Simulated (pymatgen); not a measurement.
# X-ray and neutron powder patterns of BaTiO₃

Barioperovskite (BaTiO₃) (space group Amm2, No. 38); a = 3.986 Å, b = 5.674 Å and c = 5.690 Å. The two patterns below are simulations from the same structure, for Mo Kα radiation (0.7107 Å) and neutrons of 1.1545 Å (without magnetic scattering). The axis Q = 4π sin θ/λ doesn’t depend on the wavelength, so lines of the same planes stand at the same place.

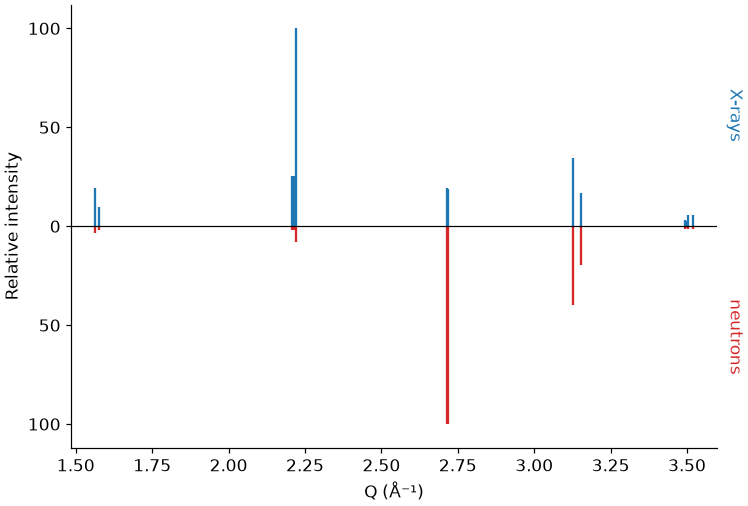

In the range that both cover, (111) (d = 2.829 Å) is the strongest line with X-rays and (120) (d = 2.311 Å) with neutrons. (120) goes from 19 % with X-rays to 100 % with neutrons. (111) goes from 100 % with X-rays to 8 % with neutrons. X-rays scatter from electrons, so Ba with 56 of them outweighs O with 8, and the atoms' scattering falls off towards high Q. Neutrons scatter from nuclei, without such a fall-off, and with scattering lengths that have nothing to do with the number of electrons: 5.1 fm for Ba, −3.4 fm for Ti and 5.8 fm for O. The negative sign of Ti means a phase opposite to that of the other nuclei. The X-ray pattern was computed with B factors of 0.8 to 1.9 Å², the neutron pattern with B factors of 1.1 to 1.5 Å². Both patterns are scaled to their strongest line in the range shown; lines under about 0.5 % are missing.

Wall times of the underlying runs (pymatgen, BaTiO3), all on 1 thread of Arm Neoverse N1, shared host:

| run | wall time |
| --- | --- |
| X-ray powder pattern | 2.4 s |
| neutron powder pattern | 2.4 s |
